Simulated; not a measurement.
# Sn: what the fields show

```
Sn
1.0
     6.54070    0.00000    0.00000
     0.00000    6.54070    0.00000
     0.00000    0.00000    6.54070
Sn
8
Direct
  0.50000 0.00000 0.00000
  0.00000 0.50000 0.00000
  0.00000 0.00000 0.50000
  0.50000 0.50000 0.50000
  0.75000 0.25000 0.25000
  0.25000 0.75000 0.25000
  0.25000 0.25000 0.75000
  0.75000 0.75000 0.75000
```

Space group Fd-3m; a structure from a database of computed crystals, not necessarily the ambient phase.

Theory: DFT PBEsol, scalar-relativistic, plane waves, PAW.

The density is the valence pseudo-density of a PAW calculation; it isn't the true density close to the nuclei.

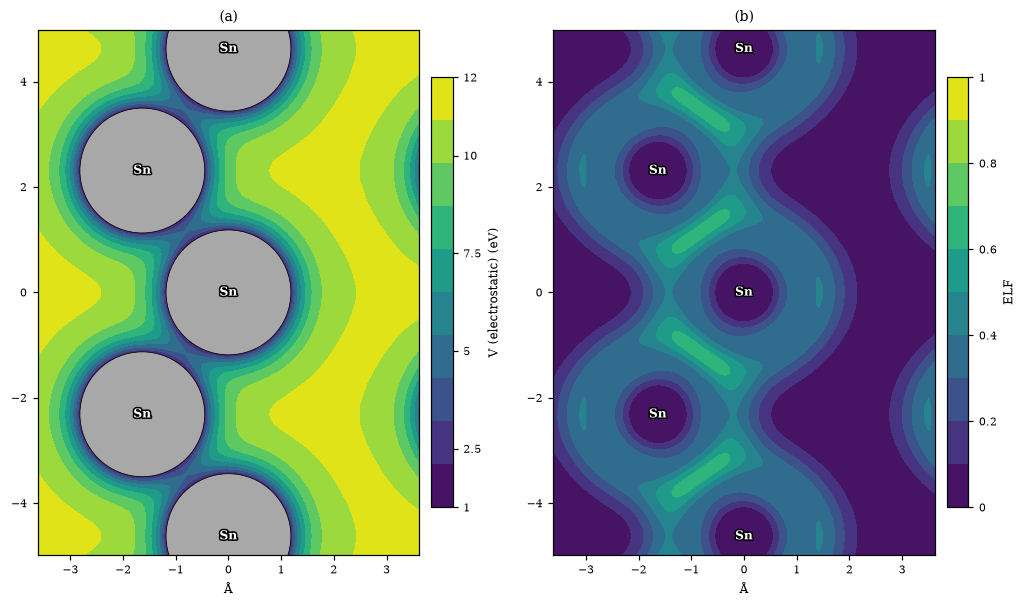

Figure 1. (a) electrostatic potential energy of an electron; (b) electron localisation function on the (011) plane of the conventional cell. Grey discs cover the atomic cores in the potential map.

**Interpret the plot.**

- The section cuts through Sn sites.
- Sn–Sn (2.83 Å): the ELF peaks at about 0.65 between the atoms.
- Outside the cores the potential energy rises away from the atoms and is highest about 2.8 Å from the nearest atoms; its zero is arbitrary.

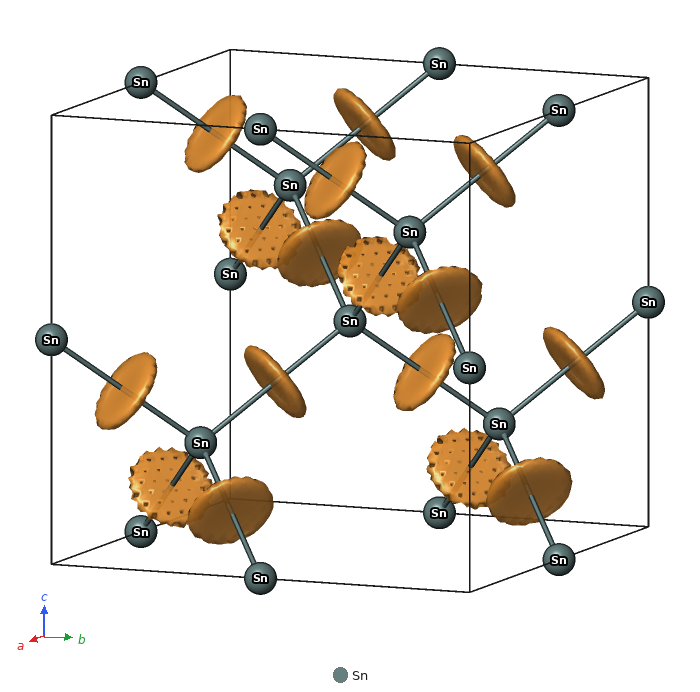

Figure 2. Isosurface of the electron localisation function at 0.6 (orange), seen slightly off an axis. Only the valence region is drawn (cores and ρ < 0.01 e/Å³ removed). Sticks mark near contacts.

**Where are the electrons localised?**

At this value the surface marks out 16 regions between bonded Sn–Sn atoms, counted in one cell of 8 atoms. Any copies at cell faces, edges or corners count once.

**Metal or insulator at this level of theory?**

It is metallic or semimetallic at this level of theory: no gap opens.

The run behind this (2 atoms in its input) took 3.1 s on one thread of Intel Xeon 6975P-C (Granite Rapids), with a peak memory of 0.42 GiB. Command: `dft run input.yaml --threads 1 --pin off --max-ram 2560MiB --backend cpu --events-out ev --progress --plain --runs-dir out`. The host was shared, and the program was a development build.
